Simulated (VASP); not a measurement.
# Sr2MgAl3: Sr into a neighbouring Sr vacancy, part 4 of 5

How hard is this move in Sr2MgAl3: Sr into a neighbouring Sr vacancy? Both ends are relaxed first, then a band of images between them. The start is a cell from a database of measured crystal structures.

VASP 6.6.1; PBEsol; plane waves and PAW (Sr_sv, Al, Mg).

So far. Step 3 (Relax the host again, on a new basis): The start already met the threshold, so nothing moved. Step 4 (Relax the start): The run ended after 10 ionic steps, 0.148 eV below its first step, once the forces on the free atoms met EDIFFG = -0.05.

## Step 5: Relax the end

The end state is relaxed in the same way, so that both ends share their errors.

INCAR

```
SYSTEM = Sr7Mg4Al12
PREC = Normal
ENCUT = 280
EDIFF = 1E-05
NELM = 120
ISMEAR = 1
SIGMA = 0.15
LREAL = Auto
ALGO = Fast
GGA = PS
NBANDS = 80
LORBIT = 11
LWAVE = .FALSE.
LCHARG = .FALSE.
NCORE = 3
LASPH = .TRUE.
IBRION = 2
NSW = 60
ISIF = 2
EDIFFG = -0.05
POTIM = 0.4
MAXMIX = 40
ISYM = 0
```

POSCAR

```
Sr7Mg4Al12
1.0
    5.9542640549      0.0000000000      0.0000000000
   -2.9771320275      5.1565439324      0.0000000000
    0.0000000000      0.0000000000     18.9200852618
Sr Al Mg
7 12 4
Direct
    0.6698960780      0.3380832083      0.9651771544
    0.3320686719      0.6695842946      0.2157595761
    0.3356730773      0.6653277245      0.7139252664
    0.6654325603      0.3316041590      0.4663112409
    0.6641543885      0.3270079756      0.7832449564
    0.3376201823      0.6693031807      0.0338315496
    0.3341939039      0.6683948535      0.5350034764
    0.6562875755      0.8274182639      0.3748997591
    0.6540248645      0.8305182363      0.8726206722
    0.8260217293      0.1737045258      0.1234932954
    0.8262783489      0.1710504958      0.6259116712
    0.1744523545      0.3497484210      0.3762884124
    0.1731644977      0.3437565226      0.8733992476
    0.3528267458      0.1731448785      0.1242721334
    0.3472664152      0.1728341311      0.6259007806
    0.1737171597      0.8264767960      0.3742446337
    0.1731488220      0.8224135462      0.8757038969
    0.8285854796      0.6469333379      0.1223930041
    0.8334366203      0.6627291263      0.6239419447
   -0.0030588310      0.0022843553      0.2491112920
   -0.0023748063     -0.0013501968      0.7505623675
   -0.0008224917      0.0010777872     -0.0001866094
   -0.0034574311     -0.0012404675      0.4989953537
```

KPOINTS

```
Automatic mesh
0
Gamma
4 4 1
0 0 0
```

The projector-augmented-wave data sets are Sr_sv, Al and Mg (PBE family, release 64).

On the command line:

```console
$ mpirun -np 3 vasp_std
```

The log of the run:

```text
[... set-up lines as in an earlier step ...]
 entering main loop
       N       E                     dE             d eps       ncg     rms          rms(c)
DAV:   1     0.427476237435E+03    0.42748E+03   -0.33892E+04  1672   0.744E+02
DAV:   2    -0.268549426752E+02   -0.45433E+03   -0.43617E+03  1856   0.203E+02
DAV:   3    -0.691814747358E+02   -0.42327E+02   -0.41784E+02  2176   0.452E+01
DAV:   4    -0.729825304106E+02   -0.38011E+01   -0.37828E+01  2712   0.125E+01
DAV:   5    -0.731339787138E+02   -0.15145E+00   -0.15141E+00  2200   0.217E+00    0.539E+01
RMM:   6    -0.750792863966E+02   -0.19453E+01   -0.47584E+00  1767   0.297E+00    0.304E+01
RMM:   7    -0.100805660126E+03   -0.25726E+02   -0.27091E+01  2086   0.592E+00    0.424E+01
RMM:   8    -0.726836398751E+02    0.28122E+02   -0.57611E+00  1843   0.370E+00    0.697E+00
RMM:   9    -0.716770321047E+02    0.10066E+01   -0.14688E+00  2019   0.188E+00    0.335E+00
RMM:  10    -0.714800300886E+02    0.19700E+00   -0.32462E-01  2210   0.878E-01    0.156E+00
RMM:  11    -0.714356567818E+02    0.44373E-01   -0.10959E-01  1989   0.524E-01    0.105E+00
RMM:  12    -0.714311366636E+02    0.45201E-02   -0.51386E-02  2221   0.374E-01    0.802E-01
RMM:  13    -0.714304431921E+02    0.69347E-03   -0.15307E-02  2436   0.203E-01    0.488E-01
RMM:  14    -0.714297048210E+02    0.73837E-03   -0.61943E-03  2353   0.129E-01    0.198E-01
RMM:  15    -0.714296399712E+02    0.64850E-04   -0.24677E-03  2392   0.867E-02    0.994E-02
RMM:  16    -0.714295536117E+02    0.86359E-04   -0.10449E-03  2310   0.559E-02    0.616E-02
RMM:  17    -0.714295833227E+02   -0.29711E-04   -0.49557E-04  2256   0.398E-02    0.396E-02
RMM:  18    -0.714296033852E+02   -0.20062E-04   -0.26689E-04  2136   0.290E-02    0.138E-02
WARNING in EDDRMM: call to ZHEGV failed, returncode =   6  3     31
RMM:  19    -0.714296181578E+02   -0.14773E-04   -0.15932E-04  1878   0.210E-02    0.620E-03
RMM:  20    -0.714296246818E+02   -0.65240E-05   -0.67377E-05  1558   0.158E-02
   1 F= -.71429625E+02 E0= -.71417293E+02  d E =-.714296E+02
 curvature:   0.00 expect dE= 0.000E+00 dE for cont linesearch  0.000E+00
 trial: gam= 0.00000 g(F)=  0.341E-01 g(S)=  0.000E+00 ort = 0.000E+00 (trialstep = 0.100E+01)
 search vector abs. value=  0.341E-01
 bond charge predicted
       N       E                     dE             d eps       ncg     rms          rms(c)
DAV:   1    -0.714567339327E+02   -0.27116E-01   -0.20309E+00  1928   0.383E+00    0.540E-01
RMM:   2    -0.714618300605E+02   -0.50961E-02   -0.67904E-02  1895   0.731E-01    0.379E-01
RMM:   3    -0.714611975701E+02    0.63249E-03   -0.86067E-03  2494   0.249E-01    0.157E-01
RMM:   4    -0.714612900191E+02   -0.92449E-04   -0.23650E-03  2594   0.108E-01    0.916E-02
RMM:   5    -0.714613838603E+02   -0.93841E-04   -0.96555E-04  2514   0.642E-02    0.525E-02
WARNING in EDDRMM: call to ZHEGV failed, returncode =   8  4     32
RMM:   6    -0.714614464604E+02   -0.62600E-04   -0.49848E-04  2377   0.442E-02    0.231E-02
RMM:   7    -0.714614709354E+02   -0.24475E-04   -0.25449E-04  2284   0.321E-02    0.189E-02
RMM:   8    -0.714614876653E+02   -0.16730E-04   -0.13159E-04  1901   0.239E-02    0.102E-02
RMM:   9    -0.714614967304E+02   -0.90651E-05   -0.79442E-05  1799   0.192E-02
   2 F= -.71461497E+02 E0= -.71449081E+02  d E =-.318720E-01
[...]
WARNING in EDDRMM: call to ZHEGV failed, returncode =   8  4     44
WARNING in EDDRMM: call to ZHEGV failed, returncode =   6  3     33
[... from here on, the cycles between the ionic steps are left out ...]
   3 F= -.71528043E+02 E0= -.71515601E+02  d E =-.984187E-01
   4 F= -.71533718E+02 E0= -.71521738E+02  d E =-.104093E+00
[...]
WARNING in EDDRMM: call to ZHEGV failed, returncode =   6  3     43
   5 F= -.71551642E+02 E0= -.71539389E+02  d E =-.122017E+00
[...]
WARNING in EDDRMM: call to ZHEGV failed, returncode =   6  3     58
   6 F= -.71569901E+02 E0= -.71556640E+02  d E =-.182597E-01
   7 F= -.71583707E+02 E0= -.71568477E+02  d E =-.320653E-01
[...]
WARNING in EDDRMM: call to ZHEGV failed, returncode =   6  3     34
   8 F= -.71584133E+02 E0= -.71569099E+02  d E =-.324908E-01
   9 F= -.71583982E+02 E0= -.71569176E+02  d E =-.323400E-01
  10 F= -.71584148E+02 E0= -.71569219E+02  d E =-.325059E-01
  11 F= -.71584161E+02 E0= -.71569186E+02  d E =-.325195E-01
[...]
WARNING in EDDRMM: call to ZHEGV failed, returncode =   6  3     43
  12 F= -.71588435E+02 E0= -.71573480E+02  d E =-.427348E-02
 trial-energy change:   -0.004273  1 .order   -0.004537   -0.005473   -0.003601
 step:   9.2108(harm=  9.2108)  dis= 0.02639  next Energy=   -71.592160 (dE=-0.800E-02)
 bond charge predicted
       N       E                     dE             d eps       ncg     rms          rms(c)
DAV:   1    -0.715867785857E+02    0.16490E-02   -0.22658E+00  1600   0.419E+00    0.832E-01
RMM:   2    -0.715893882881E+02   -0.26097E-02   -0.71725E-02  1888   0.787E-01    0.444E-01
RMM:   3    -0.715901592413E+02   -0.77095E-03   -0.10192E-02  2579   0.273E-01    0.404E-01
RMM:   4    -0.715903500764E+02   -0.19084E-03   -0.23870E-03  2616   0.113E-01    0.404E-01
RMM:   5    -0.715904623952E+02   -0.11232E-03   -0.84509E-04  2571   0.636E-02    0.417E-01
RMM:   6    -0.715905588927E+02   -0.96497E-04   -0.40662E-04  2421   0.458E-02    0.460E-01
RMM:   7    -0.715905947246E+02   -0.35832E-04   -0.21108E-04  2225   0.309E-02    0.455E-01
RMM:   8    -0.715906135653E+02   -0.18841E-04   -0.11582E-04  1897   0.241E-02    0.457E-01
RMM:   9    -0.715906289227E+02   -0.15357E-04   -0.68546E-05  1770   0.188E-02    0.454E-01
RMM:  10    -0.715906271503E+02    0.17724E-05   -0.41125E-05  1580   0.157E-02
  13 F= -.71590627E+02 E0= -.71575789E+02  d E =-.646586E-02
 curvature:  -5.56 expect dE=-0.439E-02 dE for cont linesearch -0.162E-04
 trial: gam= 0.60785 g(F)=  0.789E-03 g(S)=  0.000E+00 ort =-0.783E-04 (trialstep = 0.436E+01)
 search vector abs. value=  0.147E-02
 reached required accuracy - stopping structural energy minimisation
```

Run time: 3.2 min. Hardware: 3 MPI ranks of Intel Xeon 6975P-C (Granite Rapids), shared host; peak memory 0.51 GiB; 9.6 min of CPU time.

OUTCAR, selected parts (step 5):

```text
   NELECT =     114.0000    total number of electrons

 E-fermi :   3.7164

 k-point     1 :       0.0000    0.0000    0.0000
  band No.  band energies     occupation
    ...
     54       2.6558      2.00000
     55       2.9427      2.00000
     56       2.9439      2.00000
     57       3.2159      2.00003
     58       3.2168      2.00003
     59       3.9801     -0.03221
     60       3.9864     -0.02888
     61       4.0264     -0.01283
     62       4.0285     -0.01223
     63       4.0682     -0.00450
    ...

  Total        0.1690402      0.0941173     -1.7953540     -0.0137071      0.0001224     -0.0177822
  in kB        0.4662197      0.2595793     -4.9516594     -0.0378049      0.0003375     -0.0490440
  external PRESSURE =      -1.4086201 kB  Pullay stress =       0.0000000 kB

 POSITION                                       TOTAL-FORCE (eV/Angst)
 -----------------------------------------------------------------------------------
      2.98410      1.71962     18.26124        -0.003486     -0.008492      0.027091
      0.00268      3.44495      4.21605         0.005505     -0.015699      0.007656
      0.00633      3.44010     13.51918        -0.012794     -0.006411     -0.021542
      2.97866      1.71868      8.50670        -0.005451      0.013000     -0.025378
      2.98354      1.71257     14.81280        -0.007738      0.024555     -0.020480
      0.00581      3.44030      0.71094        -0.005749     -0.009357      0.035648
      0.00193      3.44171     10.09060        -0.001922     -0.012303     -0.010861
      1.42795      4.26625      7.12271         0.021508      0.001410     -0.021627
      1.43456      4.26174     16.54223         0.031858      0.016437      0.011982
      4.41515      0.89242      2.37762        -0.005275      0.008241      0.012230
      4.41267      0.89054     11.79259         0.000644      0.010234     -0.011177
     -0.00029      1.79094      7.12209         0.003388     -0.020252     -0.019508
      0.00520      1.78781     16.54302         0.001540     -0.040727      0.011603
      1.54825      0.89266      2.37712         0.003792      0.008098      0.014265
      1.54927      0.89252     11.79223        -0.006689      0.000588     -0.012010
     -1.42789      4.26514      7.11953        -0.015515      0.005048     -0.006558
     -1.42365      4.26121     16.54684        -0.034668      0.021319     -0.008794
      2.98094      3.37643      2.37593         0.001058     -0.012269      0.020592
      2.97912      3.37224     11.78594         0.005165     -0.001385      0.014839
      0.00505      0.00121      4.77062        -0.008907      0.007278      0.045940
     -0.00158      0.00362     14.16733         0.025779     -0.018916      0.005506
     -2.97193      5.15188     18.89832        -0.000505      0.021811     -0.000901
      2.97652      5.15647      9.46431         0.008462      0.007794     -0.048516
 -----------------------------------------------------------------------------------
    total drift:                                0.002069      0.006593     -0.029562

  FREE ENERGIE OF THE ION-ELECTRON SYSTEM (eV)
  ---------------------------------------------------
  free  energy   TOTEN  =       -71.5906271503 eV

  energy  without entropy=      -71.5461136354  energy(sigma->0) =      -71.57578931

[... 6 parts as in an earlier step ...]

[... 9 further parts left out ...]
```

CONTCAR:

```
Sr7Mg4Al12
   1.00000000000000
     5.9542640549000003    0.0000000000000000    0.0000000000000000
    -2.9771320275000002    5.1565439324000000    0.0000000000000000
     0.0000000000000000    0.0000000000000000   18.9200852618000006
  Sr              Al              Mg
     7    12     4
Direct
     0.6679109490666567    0.3334829179197972    0.9651777258815578
     0.3344869593926565    0.6680725344971475    0.2228343647099311
     0.3346292739558419    0.6671329932441389    0.7145412120098126
     0.6669071420613408    0.3333016886749040    0.4496122945510715
     0.6671340607826031    0.3321159742849706    0.7829139313370240
     0.3345619925255228    0.6671721983707609    0.0375759013940924
     0.3340467845663718    0.6674452905673151    0.5333273672026578
     0.6534935721831412    0.8273461515723365    0.3764626551288814
     0.6541663518255798    0.8264723193382582    0.8743209823912559
     0.8280433927364305    0.1730652877094904    0.1256666313382965
     0.8274440751275329    0.1727010379189602    0.6232842290649245
     0.1736088424054098    0.3473148183086477    0.3764299429092267
     0.1742264993251998    0.3467062367303640    0.8743627843343230
     0.3465805641803936    0.1731129379164048    0.1256401832387627
     0.3467378783629061    0.1730855052735790    0.6232653253412528
     0.1737567605654163    0.8271316700835663    0.3762950230024413
     0.1740864072569125    0.8263690166703059    0.8745648774063175
     0.8280325777152059    0.6547861661432226    0.1255772251414387
     0.8273201259028404    0.6539727310402873    0.6229328252450006
     0.0009651543911670    0.0002341208397559    0.2521459948775331
     0.0000864900792764    0.0007028658778498    0.7487984338877223
     0.0004206683774785    0.9990956460888462    0.9988496666103303
     0.9998893923141171    0.9999850467290946    0.5002254982961540
```

The steps of the relaxation:

```tsv
step	energy less that of the first step (eV)	largest force (eV/Å)
1	0.0000	0.6262
2	-0.0319	0.5815
3	-0.0984	0.3904
4	-0.1041	0.2512
5	-0.1220	0.1923
6	-0.1403	0.1563
7	-0.1541	0.0999
8	-0.1545	0.0896
9	-0.1544	0.0820
10	-0.1545	0.0848
11	-0.1545	0.0866
12	-0.1588	0.0539
13	-0.1610	0.0499
```

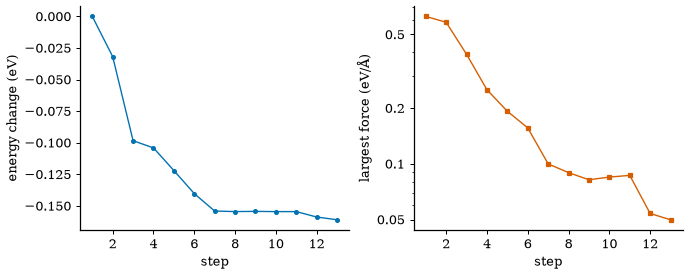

Energy and largest force along the relaxation.

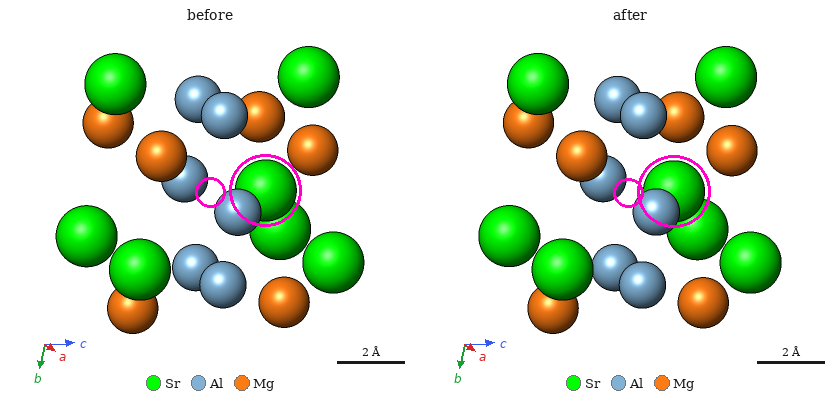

Before and after: the atoms that start within 5 Å of the centre. Sr4, which moves most, is ringed if it is among them. A ring with no atom in it marks the empty centre.

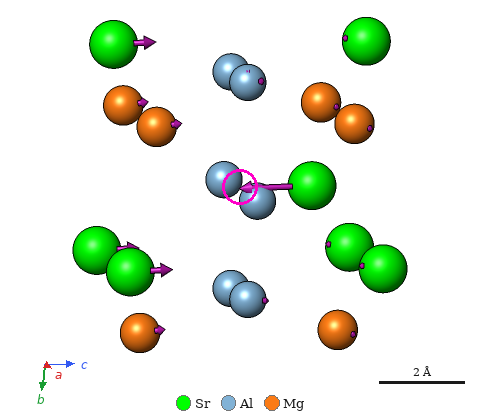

Displacements in the relaxation near the centre, exaggerated; the longest in the cell stands for 0.32 Å. A ring marks the centre wherever it is empty.

The atoms that moved most (Å):

```tsv
atom	dx	dy	dz	length
Sr4	0.004	0.009	-0.316	0.316
Sr2	0.019	-0.008	0.134	0.135
Al18	-0.027	0.040	0.060	0.077
Sr6	-0.012	-0.011	0.071	0.073
Mg20	0.030	-0.011	0.057	0.066
Al11	0.002	0.009	-0.050	0.050
Al19	-0.010	-0.045	-0.019	0.050
Al15	-0.004	0.001	-0.050	0.050
```

Final coordinates:

```xyz
23
Lattice="5.9543 0.0000 0.0000 -2.9771 5.1565 0.0000 0.0000 0.0000 18.9201" Properties=species:S:1:pos:R:3 pbc="T T T"
Sr    2.9841    1.7196   18.2612
Sr    0.0027    3.4449    4.2160
Sr    0.0063    3.4401   13.5192
Sr    2.9787    1.7187    8.5067
Sr    2.9835    1.7126   14.8128
Sr    0.0058    3.4403    0.7109
Sr    0.0019    3.4417   10.0906
Al    1.4280    4.2662    7.1227
Al    1.4346    4.2617   16.5422
Al    4.4152    0.8924    2.3776
Al    4.4127    0.8905   11.7926
Al   -0.0003    1.7909    7.1221
Al    0.0052    1.7878   16.5430
Al    1.5483    0.8927    2.3771
Al    1.5493    0.8925   11.7922
Al   -1.4279    4.2651    7.1195
Al   -1.4237    4.2612   16.5468
Al    2.9809    3.3764    2.3759
Al    2.9791    3.3722   11.7859
Mg    0.0050    0.0012    4.7706
Mg   -0.0016    0.0036   14.1673
Mg    0.0052   -0.0047   -0.0218
Mg   -0.0006   -0.0001    9.4643
```

Numbers from this step:

```yaml
electronic_cycles: 127
free_energy_toten: -71.5906 eV
energy_at_zero_smearing: -71.5758 eV
fermi_energy: 3.716 eV
```

The run ended after 13 ionic steps, 0.161 eV below its first step, once the forces on the free atoms met EDIFFG = -0.05.

(Part 4 of 5 ends here.)

[Lines on the potential files, build, host, timing and source positions are cut from VASP's logs without a mark.]

[Logs are printed without paths, hosts, clocks, repeated set-up lines and the standing remarks that a program may print on its own settings, such as how far it seeks lower states.]

[Hosts, paths, dates, database ids (printed as entryN), source tags and the programs' standing remarks are cut or masked in the printed files.]

[Runs that stopped without an error message from VASP are left out.]
